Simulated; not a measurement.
# One crystal, many levels of theory: KSrCeNbO6 (F-43m), part 3 of 3

Aim: the gap of KSrCeNbO6 (F-43m) at several levels of theory on one structure, with the time that each takes.

Density functionals, hybrids and G0W0, plane waves, PAW. Known limits of the many-body steps: finite bands, screening cutoff and k mesh; no spin-orbit coupling in G0W0; no spin polarisation.

So far. Step 11 (G0W0@HSE06, 4×4×4 mesh, 843 empty bands, screening to …): Over all 8 irreducible mesh points the G0W0 gap is 5.028 eV, from k = Γ to k = (0.000, 0.000, 0.250). The HSE06 gap of this run on the mesh is 3.839 eV. Other states bound it: the two that bound the G0W0 gap lie 3.899 eV apart in HSE06, so state for state the correction is 5.028 − 3.899 = +1.129 eV, while gap against gap it is 5.028 − 3.839 = +1.189 eV. G0W0@HSE06 against G0W0@PBE with 883 bands: 5.028 − 4.401 = +0.627 eV.

In doubt: a part-filled 4f shell, where there is one, can sit in one of many states (step 5), so energies may not be the lowest and differences between runs may mislead; one-shot GW on d or f shells is unsure (steps 10, 11, 12), so the values of those runs are not to be relied on; masses and optical values from hybrid runs of this build are listed as unsure, which bears on the screening that GW takes from such a start.

## Step 13: Gap and time by level

Each gap is the least one over the points named; times are wall times on shared hosts, not benchmarks. A G0W0 time includes the run's own self-consistent start. Runs with listed points see these and the mesh alone, so an edge that moves elsewhere is missed. Rows marked * are further runs, not shown as steps, whose inputs differ from the G0W0 step on the same start in the columns given; solver thresholds can differ too. Rows marked ? have an edge level that the program doubts.

```
     level   mesh       files, cutoff  bands summed, screening                         points  gap (eV)  valence top      conduction bottom  least direct gap (eV)     time
       LDA  6×6×6  soft_1 PAW, 420 eV                        -         mesh and listed points     2.033            Γ                      Γ                  2.033    8.9 s
    PBEsol  6×6×6  soft_1 PAW, 420 eV                        -         mesh and listed points     2.062            Γ                      Γ                  2.062     12 s
       PBE  6×6×6  soft_1 PAW, 420 eV                        -                  mesh and path     2.061            Γ                      Γ                  2.061    8.4 s
   PBE+SOC  6×6×6  soft_1 PAW, 420 eV                        -         mesh and listed points     1.973            Γ  (0.000, 0.000, 0.500)                  2.003     15 s
    r2SCAN  6×6×6  soft_1 PAW, 500 eV                        -         mesh and listed points     2.322            Γ                      Γ                  2.322    8.8 s
     HSE06  4×4×4  soft_1 PAW, 420 eV                        -         mesh and listed points     3.839            Γ  (0.000, 0.000, 0.500)                  3.929     35 s
      PBE0  4×4×4  soft_1 PAW, 420 eV                        -         mesh and listed points     4.610            Γ  (0.000, 0.000, 0.500)                  4.709     37 s
  DDH-PBE0  4×4×4  soft_1 PAW, 420 eV                        -         mesh and listed points     3.884            Γ  (0.000, 0.000, 0.500)                  3.936     58 s
G0W0@PBE*?  4×4×4  soft_1 PAW, 420 eV               178, 54 eV  all 8 irreducible mesh points     4.736            Γ                      Γ                  4.736    8.7 s
G0W0@PBE*?  4×4×4  soft_1 PAW, 420 eV              432, 108 eV  all 8 irreducible mesh points     4.322            Γ                      Γ                  4.322     14 s
 G0W0@PBE?  4×4×4  soft_1 PAW, 420 eV              883, 180 eV  all 8 irreducible mesh points     4.401            Γ                      Γ                  4.401     61 s
G0W0@PBE*?  2×2×2  soft_1 PAW, 420 eV              432, 108 eV  all 3 irreducible mesh points     4.366            Γ                      Γ                  4.366      6 s
G0W0@HSE06  4×4×4  soft_1 PAW, 420 eV              883, 180 eV  all 8 irreducible mesh points     5.028            Γ  (0.000, 0.000, 0.250)                  5.145  1.8 min
 G0W0@LDA?  4×4×4  soft_1 PAW, 420 eV              883, 180 eV  all 8 irreducible mesh points     4.363            Γ                      Γ                  4.363     52 s
```

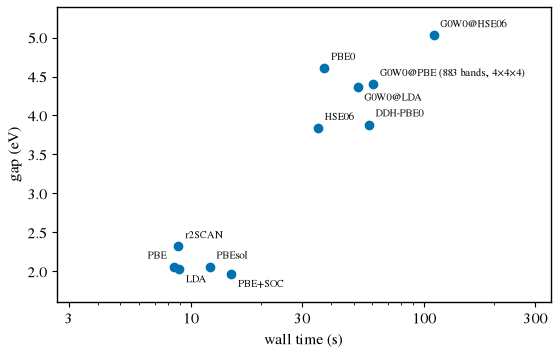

Gap against wall time for the runs shown as steps.

## Step 14: What came out

```
LDA, over mesh and listed points                                : 2.033 eV
PBEsol, over mesh and listed points                             : 2.062 eV
PBE, over mesh and path                                         : 2.061 eV
PBE+SOC, over mesh and listed points                            : 1.973 eV
r2SCAN, over mesh and listed points                             : 2.322 eV
HSE06, over mesh and listed points                              : 3.839 eV
PBE0, over mesh and listed points                               : 4.610 eV
DDH-PBE0, over mesh and listed points                           : 3.884 eV
G0W0@PBE (883 bands, 4×4×4), over all 8 irreducible mesh points : 4.401 eV
G0W0@HSE06, over all 8 irreducible mesh points                  : 5.028 eV
G0W0@LDA, over all 8 irreducible mesh points                    : 4.363 eV
known limits                                                    : finite bands, screening cutoff and k mesh; no spin-orbit coupling in G0W0; no spin polarisation
```

The rows run from 1.973 eV (PBE+SOC) to 5.028 eV (G0W0@HSE06). They differ in mesh, plane-wave cutoff, bands and screening cutoff of G0W0 and the points over which the gap was sought as well as in level, so only pairs that share these are like for like. PBEsol against LDA: 2.062 − 2.033 = +0.029 eV, with the same mesh, files and cutoff, and both edges at the same k points. PBE against PBEsol: 2.061 − 2.062 = −0.001 eV, with the same mesh, files and cutoff, and both edges at the same k points. PBE0 against HSE06: 4.610 − 3.839 = +0.771 eV, with the same mesh, files and cutoff, and both edges at the same k points. DDH-PBE0 against PBE0: 3.884 − 4.610 = −0.726 eV, with the same mesh, files and cutoff, and both edges at the same k points. G0W0@LDA against G0W0@PBE with 883 bands: 4.363 − 4.401 = −0.038 eV, with the same mesh, files and cutoffs, and both edges at the same k points. The program doubts an edge level of G0W0@PBE with 883 bands (4×4×4, soft_1 PAW). The program doubts an edge level of G0W0@LDA with 883 bands (4×4×4, soft_1 PAW). The dielectric-dependent hybrid took 0.181 of exact exchange, against 0.25 in PBE0. G0W0@PBE (883 bands, 4×4×4) moves the gap of its own start on the mesh by 4.401 − 2.060 = +2.341 eV, between the same two levels. Both edges that PBE shows over mesh and path lie at k points where levels were corrected. Levels at other points were not corrected, so a lower G0W0 gap elsewhere in the zone is not ruled out. G0W0@HSE06 moves the gap of its own start on the mesh by 5.028 − 3.839 = +1.189 eV, with other states at the edges (they lie 3.899 eV apart at the start). Both edges that HSE06 shows over mesh and listed points lie at k points where levels were corrected. G0W0 has the conduction bottom at another k point than that. Levels at other points were not corrected, so a lower G0W0 gap elsewhere in the zone is not ruled out. G0W0@LDA moves the gap of its own start on the mesh by 4.363 − 2.033 = +2.330 eV, between the same two levels. Both edges that LDA shows over mesh and listed points lie at k points where levels were corrected. Levels at other points were not corrected, so a lower G0W0 gap elsewhere in the zone is not ruled out. What spin-orbit coupling does to the G0W0 levels was not computed, so no sum with the G0W0 gap is formed. For G0W0@PBE: from 178 bands and 54 eV to 883 bands and 180 eV the gap moves by 4.401 − 4.736 = −0.335 eV (rung by rung 4.736, 4.322, 4.401 eV); bands and screening cutoff rise together, so their parts are not told apart. An edge row is in doubt in the runs with 178, 432 and 883 bands, so no limit is drawn and it is not known. The other G0W0 rows are shown at one basis each (883 bands), so their distance from the limit is not known here. With the 2×2×2 mesh in place of the 4×4×4 mesh and all else as in the G0W0@PBE row with 432 bands, the gap differs by 4.366 − 4.322 = +0.044 eV, and that of the start by 2.093 − 2.060 = +0.033 eV. The program doubts an edge level of G0W0@PBE with 432 bands (2×2×2, soft_1 PAW). The program doubts an edge level of G0W0@PBE with 432 bands (4×4×4, soft_1 PAW). For G0W0@PBE (883 bands, 4×4×4): the program marks 24 of the 48 corrected levels as in doubt (Z under floor, energies apart), among them the conduction bottom. For G0W0@HSE06: the program's warnings for this run: metallic iterate. For G0W0@LDA: the program's warnings for this run: metallic iterate. The program marks 24 of the 48 corrected levels as in doubt (Z under floor, energies apart), among them the conduction bottom. The G0W0 runs are scalar-relativistic. The runs have no spin polarisation, and the cell holds Ce; whether a magnetic state lies lower is not shown here. The cell holds Ce; where the f levels lie against the gap was not analysed here. G0W0@PBE runs of this series with other atomic data on the same mesh, not shown as steps, give 4.545 eV (hard PAW, 930 eV, 1290 bands, screening to 234 eV); where bands and cutoffs differ too, the part of the files is not isolated. The program doubts an edge level of G0W0@PBE with 1290 bands (4×4×4, hard PAW).

Wall times in the study that this comes from, which may hold more runs than are used here (KSrCeNbO6, 10 atoms), all on 1 × NVIDIA H100 80GB HBM3 (shared by up to 6 runs) with 2 threads of AMD EPYC 7R13 (Zen 3), shared host:

| run | level | k-mesh | cutoff | empty bands | screening cutoff | frequencies | runs | wall time |
| --- | --- | --- | --- | --- | --- | --- | --- | --- |
| SCF and bands | PBE | 6×6×6 | 420 eV | – | – | – | 1 | 8.4 s |
| G0W0 | PBE | 2×2×2 to 4×4×4 | 420 eV to 930 eV | 138 to 1250 | 54 eV to 234 eV | contour deformation | 5 | 6 s to 2.9 min each |
| SCF and bands | HSE06 | 4×4×4 | 420 eV | – | – | – | 1 | 35 s |
| SCF and bands | r2SCAN | 6×6×6 | 500 eV | – | – | – | 1 | 8.8 s |
| SCF and bands | PBE, spin-orbit | 6×6×6 | 420 eV | – | – | – | 1 | 15 s |
| G0W0 | HSE06 | 4×4×4 | 420 eV | 843 | 180 eV | contour deformation | 1 | 1.8 min |
| SCF and bands | PBE0 | 4×4×4 | 420 eV | – | – | – | 1 | 37 s |
| SCF and bands | LDA | 6×6×6 | 420 eV | – | – | – | 1 | 8.9 s |
| SCF and bands | PBEsol | 6×6×6 | 420 eV | – | – | – | 1 | 12 s |
| G0W0 | LDA | 4×4×4 | 420 eV | 843 | 180 eV | contour deformation | 1 | 52 s |
| SCF and bands | dielectric-dependent PBE0 | 4×4×4 | 420 eV | – | – | – | 1 | 58 s |

[Paths, hosts, dates, memory and timing lines, banners, echoed tables and standing remarks are left out of the program output.]

[Logs are printed without paths, hosts, clocks, repeated set-up lines and the standing remarks that a program may print on its own settings, such as how far it seeks lower states.]

[Runs of the session that timed out or met a known fault of the program may be left out.]

[Cells called generated may have been cut or substituted from an entry of the Crystallography Open Database or the Materials Project.]

[Hosts, paths, dates, database ids (printed as entryN), source tags and the programs' standing remarks are cut or masked in the printed files.]

[Where an RPA ε∞ is given, it is that of the G0W0 mesh and is not shown converged in it. Names of k-points follow the symmetry that the program found, which can be lower than the space group named. Band edges on a path are those of the sampled points; other points can move an edge, and change direct to indirect where valleys lie close.]

[Hybrid gaps are those of their k-mesh and are not shown converged in it.]
